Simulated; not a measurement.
# Charge states of H_O in HfO₂

H on an O site (H_O) in HfO₂ (P2₁/c), in a supercell of 96 atoms. The energies are r²SCAN results of an electronic-structure code. Formation energies are given with chemical potentials of the pure elements. For O that is the O-rich limit. Other conditions shift all charge states alike, by an amount that depends on the compounds of H too. The solid line is the lowest formation energy, dotted lines continue each charge state, and the slope is the charge.

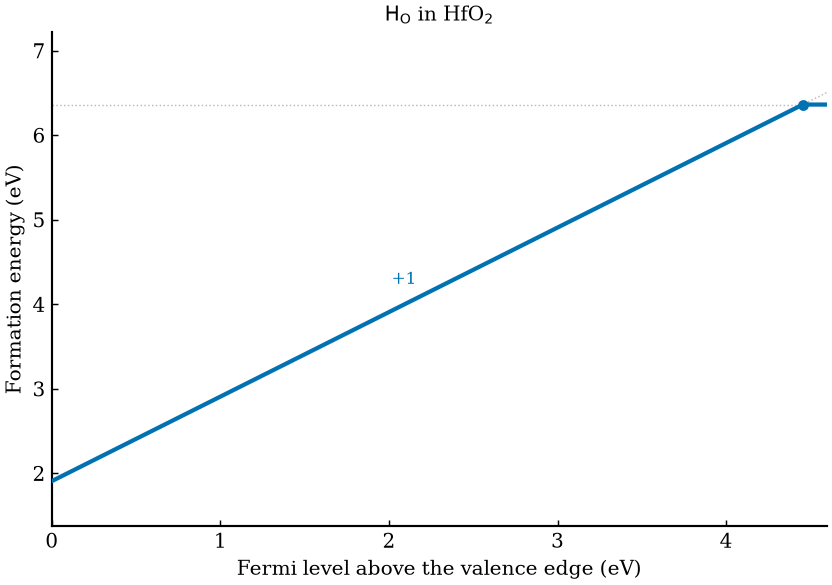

**Which charge state is the lowest with the Fermi level 3.7 eV above the valence edge, and what does the defect cost there?** +1, at 5.61 eV.

**Where is the level ε(+1/0)?** 4.46 eV above the valence edge, which is 0.14 eV below the conduction edge.

**Does it act as a donor or an acceptor when the Fermi level is in the middle of the gap?** As a donor: it is positively charged.

Levels within about 0.2 eV of a band edge can't be told from shallow ones in a cell of 96 atoms. Charge states from +2 to −1 were run. In charge states +2 and −1 carriers would sit in a band of the host, so they are left out. The corrections for finite cell size reach 0.03 eV. The gap is 4.60 eV in r²SCAN, as a rule still less than the measured one. The chemical potential of H is that of the pure element; where a compound with the host's elements holds it more firmly, the true limit is lower, which raises all these energies alike and leaves the levels alone.

Values given without a source come from calculations.

Wall times in the study that this comes from, which may hold more runs than are used here, on shared hosts:

| run | level | formula | atoms | charge | k-mesh | cutoff | hardware | runs | wall time |
| --- | --- | --- | --- | --- | --- | --- | --- | --- | --- |
| cell relaxation | r2SCAN | HfO2 | 12 | 0 | 6×6×6 | 500 eV | 1 × NVIDIA GB200 with 32 threads of Arm Neoverse V2 | 1 | 7.4 s |
| relaxation of atoms | r2SCAN | HfO2 | 96 | 0 | 1×1×1 | 500 eV | 1 × NVIDIA GB200 with 32 threads of Arm Neoverse V2 | 2 | 2.6 to 5 s each |
| SCF | r2SCAN | HfO2 | 12 | 0 | 6×6×6 | 500 eV | 1 × NVIDIA GB200 with 32 threads of Arm Neoverse V2 | 1 | 2.8 s |
| SCF | r2SCAN | HfO2 | 96 | 0 | 1×1×1 | 500 eV | 1 × NVIDIA GB200 with 32 threads of Arm Neoverse V2 | 1 | 1.9 s |
| relaxation of atoms | r2SCAN | Hf32HO63 | 96 | -1 to +1 | 1×1×1 | 500 eV | 1 × NVIDIA GB200 with 32 threads of Arm Neoverse V2 | 2 | 9.5 to 10 s each |
| relaxation of atoms | r2SCAN, spin-polarised | Hf32HO63 | 96 | 0 to +2 | 1×1×1 | 500 eV | 1 × NVIDIA GB200 with 32 threads of Arm Neoverse V2 | 2 | 12 s each |
| relaxation of atoms | r2SCAN | HfO2 | 24 | 0 | 1×2×2 | 500 eV | 1 × NVIDIA GB200 with 32 threads of Arm Neoverse V2 | 1 | 2.3 s |
| SCF, from a saved state | r2SCAN | Hf32HO63 | 96 | -1 to +1 | 2×2×2 | 500 eV | 1 × NVIDIA GB200 with 32 threads of Arm Neoverse V2 | 2 | 5.6 to 6.7 s each |
| SCF and fields at the nuclei, from a saved state | r2SCAN, spin-polarised | Hf32HO63 | 96 | 0 to +2 | 2×2×2 | 500 eV | 1 × NVIDIA GB200 with 32 threads of Arm Neoverse V2 | 2 | 15 s each |
| SCF and bands | r2SCAN | HfO2 | 24 | 0 | 2×4×4 | 500 eV | 1 × NVIDIA GB200 with 32 threads of Arm Neoverse V2 | 1 | 6.7 s |
| place-levels (post-processing) | r2SCAN | Hf32HO63 | 96 | 0 | – | – | 32 threads of Arm Neoverse V2 | 1 | 0.27 s |

Each time is that of one step. Some steps read the files of earlier runs, which need not all be listed here.
